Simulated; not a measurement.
# NbC (Niobocarbide, Fm-3m) under uniaxial strain along [110], part 2 of 3

Aim: how do the optical modes of NbC (Niobocarbide, Fm-3m) shift and split under this strain?

DFT PBEsol, scalar-relativistic, plane waves, PAW; PAW set soft_1.

So far. Step 3 (Tight relaxation): The forces vanish by symmetry and the pressure is 0.007 GPa, within the tolerances set. The cell now holds 11.01 Å³/atom.

**4. Modes at rest**

The force constants come from the linear response of the density to a displacement.

The modes at rest are the reference of the series.

File input.yaml:

```yaml
crystal:
  lattice:
    - [0.0, 2.2248818721, 2.2248818721]
    - [2.2248818721, 0.0, 2.2248818721]
    - [2.2248818721, 2.2248818721, 0.0]
  atoms:
    - { symbol: C, position: [0.5, 0.5, 0.5] }
    - { symbol: Nb, position: [0.0, 0.0, 0.0] }
kpoints:
  mp_grid: { grid: [16, 16, 16] }
hamiltonian:
  xc: pbesol
  pseudopotentials: { kind: paw, paw: { folder: soft_1 }, xc_functional: pbe }
scf:
  occupations: { method: methfessel_paxton, width: 0.2 }
output:
  eigenvalues: true
phonons:
  method: dfpt
```

Launch:

```bash
dft run input.yaml --threads 4 --pin off --max-ram 10240MiB --backend cpu --events-out ev --progress --plain --runs-dir out
```

Numbers of over 12 decimals in the logs are rounded to 6 here.

Log:

```text
[...]
Crystal: 2 atoms, lattice volume = 22.027 Å³
Basis set: ecut = 420 eV, 411 PW (Γ), exchange–correlation on 48×48×48 points (8 copies of the dense FFT grid, shifted against one another)
Bands: 13, of which v1, the nominal top of the filled ones, is band 9 counted from 1 (8 counted from 0)
Symmetry: 48 space group operations
k-points: 349 of 4096 (irreducible under 8 space group operations, time reversal used)
[...]
SCF iter   1: F=—  HF=-4745.563180 eV  |F-HF|=—  |Δ(HF+E_count)|=         —  Δρ=1.61e-1  dr2=8.31e0  ethr=3.10e-3  ⟨swp⟩=5.0  Hψ=48704  notcnv=0  defer=3
[...]
SCF iter   9: F=-4743.416643 eV  HF=-4743.416643 eV  |F-HF|=9.09e-13  |Δ(HF+E_count)|=  1.00e-11  S|Δr|=    0.00e0  Δρ=2.93e-8  dr2=2.85e-14  ethr=1.00e-12  ⟨swp⟩=10.4  Hψ=29761  notcnv=0
SCF 1 converged in 9 iterations: F = -4743.416643 eV  dr2 = 2.85e-14
[...]
DFPT response loops at Γ: preconditioner auto → Kerker (q_TF=auto, 2.613 Å⁻¹) (partly filled bands, converged f_vac=0.000); β = 1.00, the filter's whole step (`scf.mixing.beta` (0.50) is not read by the response loops under this deck's `scf.mixing.preconditioner`; to damp them name `kerker` or `kerker_dos`, under which they read `scf.mixing.beta`, and type it under 1.00, their step now; both keys bind the ground state too); Broyden in place of MSR1
SCF converged after 9 iterations
[...]
Free energy (F): -4743.416643 eV
[...]
Internal energy: -4743.416509 eV  (E = F + TS)
E sigma→0 (E₀):  -4743.416610 eV
Entropy (-TS):   -0.000135 eV (-0.067 meV/atom)
Fermi energy:    18.956885 eV
Step filling:    the computed levels leave a gap of 0.0000 eV = 0.0 smearing widths at the electron count; against every level under it full and every level over it empty, smearing changes F+E_penalty+E_count by +0.099 meV and its σ→0 estimate by +0.132 meV
[...]
--- Band table (eV; the first three rows and the last of 349) ---
  k-point 0: bands = [... 5 lower, 17.6166, 17.6166, 17.6166, 18.7622, 18.7622, 18.7622, 19.3332, 19.3332, ... 4 higher]
  k-point 1: bands = [... 5 lower, 17.1550, 17.4555, 17.4555, 18.1584, 18.1584, 19.0272, 20.2985, 20.2985, ... 4 higher]
  k-point 2: bands = [... 5 lower, 16.2644, 16.6671, 16.6671, 18.2258, 18.2258, 19.4049, 21.6099, 21.6099, ... 4 higher]
  k-point 348: bands = [... 5 lower, 14.2763, 14.5435, 14.5435, 20.5402, 20.5402, 22.3040, 24.2757, 24.5431, ... 4 higher]
--- Phonons (Γ-DFPT): 2 representative perturbations + reference, on 349 of 4096 k-points (Σ response iterations 6) ---
  k mesh reduced under 8 symmetry operations, with k and −k counted as one. Each operation leaves every solved perturbation unchanged. A smaller set is not used because it would not reduce the number of displacements times k-points to solve
  ASR residual: 1.545e-5 → 0.000e0 eV/Å²; symmetrization residual: 1.473e-7 eV/Å²
  ASR residual per site (eV/Å²): 9.55e-7 1.54e-5
  Γ frequencies (cm⁻¹): 0.00 0.00 0.00 545.13 545.13 545.13
  non-analytic LO–TO correction: not included (Born effective charges unavailable; polar crystals: no LO–TO splitting at Γ)
```

It took 15 s on 4 threads of Arm Neoverse N1, shared host; peak memory 0.59 GiB.

This step gave:

```yaml
sum_rule_residual_before_enforcement: 1.54e-5 eV/Å²
point_group: m-3m
highest_optical_mode_at_the_zone_centre_no_lo_to_term: 545.1 cm⁻¹
lowest_optical_zone_centre_mode: 545.1 cm⁻¹
```

Patterns of degenerate modes are one choice out of their space. The modes at Γ (shares of kinetic energy by element, %):

```
mode  frequency (cm⁻¹)  symmetry  C %  Nb %
   1               0.0  acoustic   11    89
   2               0.0  acoustic   11    89
   3               0.0  acoustic   11    89
   4             545.1       T1u   89    11
   5             545.1       T1u   89    11
   6             545.1       T1u   89    11
```

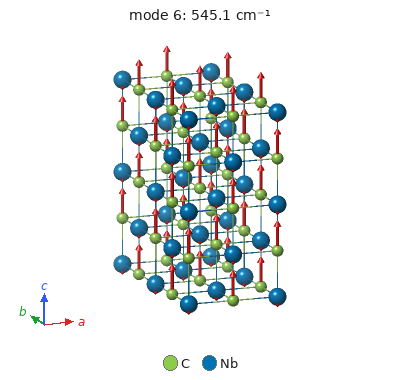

Displacement patterns of mode 6 at Γ; arrows are exaggerated. 1×2×2 conventional cells are drawn. Some periodic images of atoms are drawn too.

Before it was imposed, the acoustic sum rule was missed by 1.5e-5 eV/Å². Small misses are needed for a sound result but don't prove that mesh and cutoff are converged. The lowest optical mode is real, 545 cm⁻¹.

**5. A member of the series: uniaxial strain of +4 % along [110]**

The cell takes a uniaxial strain of +4 % along [110]. The strained length and the angles are held, while the rest of the cell and the atoms relax.

input.yaml, the sections that differ from step 4:

```yaml
crystal:
  lattice:
    - [0.0565090981, 2.2573680489, 2.2179553912]
    - [2.2573680489, 0.0565090981, 2.2179553912]
    - [2.3138771469, 2.3138771469, 0.0]
  atoms:
    - { symbol: C, position: [0.5, 0.5, 0.5] }
    - { symbol: Nb, position: [0.0, 0.0, 0.0] }
  conventional_axes: [[0, 0, 1], [1, -1, 0], [1, 1, -1]]
output:
  forces: true
  stress: true
  eigenvalues: true
relax:
  adjacent_minimum: "off"
  f_tol: 0.001
  max_steps: 60
  cell: { stress_tol: 0.01, fix: [a, angles] }
# kpoints, hamiltonian, scf: as in step 4
# phonons: removed
```

Log:

```text
[...]
Crystal: 2 atoms, lattice volume = 22.590 Å³
Basis set: ecut = 420 eV, 439 PW (Γ), exchange–correlation on 48×48×48 points (8 copies of the dense FFT grid, shifted against one another)
Bands: 13, of which v1, the nominal top of the filled ones, is band 9 counted from 1 (8 counted from 0)
Symmetry: 8 space group operations
[...]
k-points: 621 of 4096
[...]
k-point 620: bands = [... 5 lower, 14.3447, 14.8286, 16.9070, 17.4743, 20.5562, 21.7503, 21.7823, 25.1251, ... 4 higher]
--- Relaxed structure (5 steps of the walk, 5 accepted, 1 SCFs on fresh bases) ---
[...]
cell:  # Å, volume = 22.4828 Å³
    - [0.060360, 2.253517, 2.215191]
    - [2.253517, 0.060360, 2.215191]
    - [2.3138771469, 2.3138771469, -5.21625102339198e-11]
  atoms:
    - { symbol: C, position: [0.5, 0.5, 0.500000] }
    - { symbol: Nb, position: [0, 0, 0] }
[key lines of the parts left out:]
SCF converged after 4 iterations
Free energy (F): -4743.365701 eV
Fermi energy:    18.537641 eV
P = ⅓ Tr σ = -6.0050 GPa (-60.050 kbar)
```

Run time: 30 s. Hardware: 4 threads; peak memory 0.53 GiB; 1.9 min of CPU time.

Step by step:

```
step  energy less that of the first step (eV)  largest force component (eV/Å)  pressure (GPa)  volume (Å³)
   1                                   0.0000                          0.0000           -7.39        22.59
   2                                  -0.0004                          0.0000           -4.94        22.40
   3                                  -0.0007                          0.0000           -6.02        22.48
   4                                  -0.0007                          0.0000           -6.00        22.48
   5                                  -0.0007                          0.0000           -6.00        22.48
  6*                                  -0.0006                          0.0000           -6.00        22.48
```

Relaxation steps marked * repeat the geometry before them on a plane-wave basis chosen anew for their cell, so energy and pressure can jump there.

The run keeps the 8 symmetry operations that it works with, so distortions that break them were not tested.

```
conventional cell, symmetrised  before  after  change
                         a (Å)   3.112  3.102  -0.3 %
                         b (Å)   3.272  3.272  -0.0 %
                         c (Å)   4.436  4.430  -0.1 %
              volume (Å³/atom)   11.29  11.24  -0.5 %
```

Final coordinates:

```xyz
2
Lattice="0.0604 2.2535 2.2152 2.2535 0.0604 2.2152 2.3139 2.3139 0.0000" Properties=species:S:1:pos:R:3 pbc="T T T"
C     2.3139    2.3139    2.2152
Nb    0.0000    0.0000    0.0000
```

Numbers from this step:

```
pressure        : -6.005 GPa
volume per atom : 11.24 Å³
```

The forces vanish by symmetry.

The cell shrank by 0.5 % in volume.

**6. Modes of this member: uniaxial strain of +4 % along [110]**

The zone-centre modes follow for uniaxial strain of +4 % along [110].

input.yaml, the sections that differ from step 5:

```yaml
crystal:
  lattice:
    - [0.0603598921, 2.2535172548, 2.2151913202]
    - [2.2535172548, 0.0603598921, 2.2151913202]
    - [2.3138771469, 2.3138771469, -1.0e-10]
  atoms:
    - { symbol: C, position: [0.5, 0.5, 0.5] }
    - { symbol: Nb, position: [0.0, 0.0, 0.0] }
output:
  eigenvalues: true
phonons:
  method: dfpt
# kpoints, hamiltonian, scf: as in step 5
# relax: removed
```

Log:

```text
zone centre: on kpoints.mp_grid the ground state, and the responses unless they are solved on pairs of k-points, stand on 1098 of the mesh's 4096 k-points, reduced under 4 symmetry operations, with k and −k counted as one. Each operation leaves every solved displacement unchanged or reverses it
[...]
Crystal: 2 atoms, lattice volume = 22.483 Å³
Basis set: ecut = 420 eV, 435 PW (Γ), exchange–correlation on 48×48×48 points (8 copies of the dense FFT grid, shifted against one another)
Bands: 13, of which v1, the nominal top of the filled ones, is band 9 counted from 1 (8 counted from 0)
Symmetry: 8 space group operations
k-points: 1098 of 4096 (irreducible under 4 space group operations)
[...]
SCF iter   1: F=—  HF=-4745.502880 eV  |F-HF|=—  |Δ(HF+E_count)|=         —  Δρ=1.58e-1  dr2=8.36e0  ethr=3.10e-3  ⟨swp⟩=5.0  Hψ=153362  notcnv=0  defer=5
[...]
SCF iter   9: F=-4743.365701 eV  HF=-4743.365701 eV  |F-HF|=3.64e-12  |Δ(HF+E_count)|=  1.36e-11  S|Δr|=    0.00e0  Δρ=1.52e-7  dr2=3.82e-12  ethr=1.00e-12  ⟨swp⟩=10.8  Hψ=95411  notcnv=0
SCF 1 converged in 9 iterations: F = -4743.365701 eV  dr2 = 3.82e-12
[...]
SCF converged after 9 iterations
[...]
Free energy (F): -4743.365701 eV
[...]
Internal energy: -4743.364518 eV  (E = F + TS)
E sigma→0 (E₀):  -4743.365406 eV
Entropy (-TS):   -0.001183 eV (-0.592 meV/atom)
Fermi energy:    18.537641 eV
[...]
--- Band table (eV; the first three rows and the last of 1098) ---
  k-point 0: bands = [... 5 lower, 16.8320, 17.2766, 17.5220, 18.1429, 18.4014, 18.5260, 18.8253, 19.0051, ... 4 higher]
  k-point 1: bands = [... 5 lower, 16.5034, 16.9546, 17.3028, 17.8357, 17.9547, 18.5019, 19.8050, 19.8814, ... 4 higher]
  k-point 2: bands = [... 5 lower, 15.6897, 16.2137, 16.5077, 17.8199, 18.0834, 18.9150, 21.0274, 21.1433, ... 4 higher]
  k-point 1097: bands = [... 5 lower, 14.3447, 14.8286, 16.9070, 17.4743, 20.5562, 21.7502, 21.7823, 25.1251, ... 4 higher]
[...]
ASR residual: 1.208e-4 → 0.000e0 eV/Å²; symmetrization residual: 5.836e-7 eV/Å²
  ASR residual per site (eV/Å²): 4.42e-5 1.21e-4
  Γ frequencies (cm⁻¹): 0.00 0.00 0.00 494.49 508.44 554.66
[...]
```

It took 63 s on 4 threads; peak memory 1.2 GiB.

This step gave:

```
sum-rule residual before enforcement                    : 1.21e-4 eV/Å²
point group                                             : mmm
highest optical mode at the zone centre (no LO-TO term) : 554.7 cm⁻¹
lowest optical zone-centre mode                         : 494.5 cm⁻¹
```

Patterns of degenerate modes are one choice out of their space. The modes at Γ (shares of kinetic energy by element, %):

```
mode  frequency (cm⁻¹)  symmetry  C %  Nb %
   1               0.0  acoustic   11    89
   2               0.0  acoustic   11    89
   3               0.0  acoustic   11    89
   4             494.5       B2u   89    11
   5             508.4       B3u   89    11
   6             554.7       B1u   89    11
```

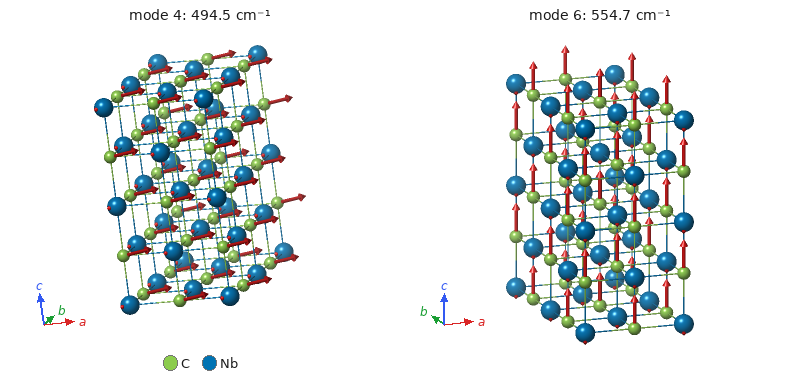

Displacement patterns of modes 4 and 6 at Γ; arrows are exaggerated. 1×2×2 conventional cells are drawn. Some periodic images of atoms are drawn too.

The lowest optical mode is real, 494 cm⁻¹, and the highest lies at 554.7 cm⁻¹.

**7. A member of the series: uniaxial strain of -4 % along [110]**

The cell takes a uniaxial strain of -4 % along [110]. The strained length and the angles are held, while the rest of the cell and the atoms relax.

input.yaml, the sections that differ from step 6:

```yaml
crystal:
  lattice:
    - [-0.0581410904, 2.1940276876, 2.2316758738]
    - [2.1940276876, -0.0581410904, 2.2316758738]
    - [2.1358865973, 2.1358865973, 0.0]
  atoms:
    - { symbol: C, position: [0.5, 0.5, 0.5] }
    - { symbol: Nb, position: [0.0, 0.0, 0.0] }
  conventional_axes: [[0, 0, 1], [1, -1, 0], [1, 1, -1]]
output:
  forces: true
  stress: true
  eigenvalues: true
relax:
  adjacent_minimum: "off"
  f_tol: 0.001
  max_steps: 60
  cell: { stress_tol: 0.01, fix: [a, angles] }
# kpoints, hamiltonian, scf: as in step 6
# phonons: removed
```

Log:

```text
[...]
Crystal: 2 atoms, lattice volume = 21.470 Å³
Basis set: ecut = 420 eV, 415 PW (Γ), exchange–correlation on 48×48×48 points (8 copies of the dense FFT grid, shifted against one another)
Bands: 13, of which v1, the nominal top of the filled ones, is band 9 counted from 1 (8 counted from 0)
Symmetry: 8 space group operations
[...]
k-points: 621 of 4096
[...]
k-point 620: bands = [... 5 lower, 15.0043, 15.4285, 17.8887, 18.4993, 21.5388, 22.8428, 22.8434, 26.1759, ... 4 higher]
--- Relaxed structure (6 steps of the walk, 6 accepted, 2 SCFs on fresh bases) ---
[...]
cell:  # Å, volume = 21.5852 Å³
    - [-0.063157, 2.199043, 2.233662]
    - [2.199043, -0.063157, 2.233662]
    - [2.135887, 2.135887, 4.78537814016993e-11]
  atoms:
    - { symbol: C, position: [0.500000, 0.500000, 0.500000] }
    - { symbol: Nb, position: [0, 0, 0] }
[key lines of the parts left out:]
SCF converged after 4 iterations
Free energy (F): -4743.359181 eV
Fermi energy:    19.408652 eV
P = ⅓ Tr σ = 7.0206 GPa (70.206 kbar)
```

Wall time 40 s (4 threads); peak memory 0.52 GiB.

Step by step:

```
step  energy less that of the first step (eV)  largest force component (eV/Å)  pressure (GPa)  volume (Å³)
   1                                   0.0000                          0.0000            8.92        21.47
   2                                  -0.0006                          0.0000            6.03        21.65
   3                                  -0.0008                          0.0000            6.99        21.59
   4                                  -0.0008                          0.0000            7.02        21.59
   5                                  -0.0008                          0.0000            7.02        21.58
  6*                                  -0.0010                          0.0000            7.03        21.58
   7                                  -0.0010                          0.0000            7.02        21.59
  8*                                  -0.0010                          0.0000            7.02        21.59
```

Relaxation steps marked * repeat the geometry before them on a plane-wave basis chosen anew for their cell, so energy and pressure can jump there.

The run keeps the 8 symmetry operations that it works with, so distortions that break them were not tested.

```
conventional cell, symmetrised  before  after  change
                         a (Å)   3.021  3.021  +0.0 %
                         b (Å)   3.185  3.199  +0.4 %
                         c (Å)   4.463  4.467  +0.1 %
              volume (Å³/atom)   10.74  10.79  +0.5 %
```

Final coordinates:

```xyz
2
Lattice="-0.0632 2.1990 2.2337 2.1990 -0.0632 2.2337 2.1359 2.1359 0.0000" Properties=species:S:1:pos:R:3 pbc="T T T"
C     2.1359    2.1359    2.2337
Nb    0.0000    0.0000    0.0000
```

This step gave:

* pressure: 7.021 GPa
* volume per atom: 10.79 Å³

The forces vanish by symmetry.

The cell grew by 0.5 % in volume.

[end of part 2 of 3]

[Logs are printed without paths, hosts, clocks, repeated set-up lines and the standing remarks that a program may print on its own settings, such as how far it seeks lower states.]

[Hosts, paths, dates, database ids (printed as entryN), source tags and the programs' standing remarks are cut or masked in the printed files.]
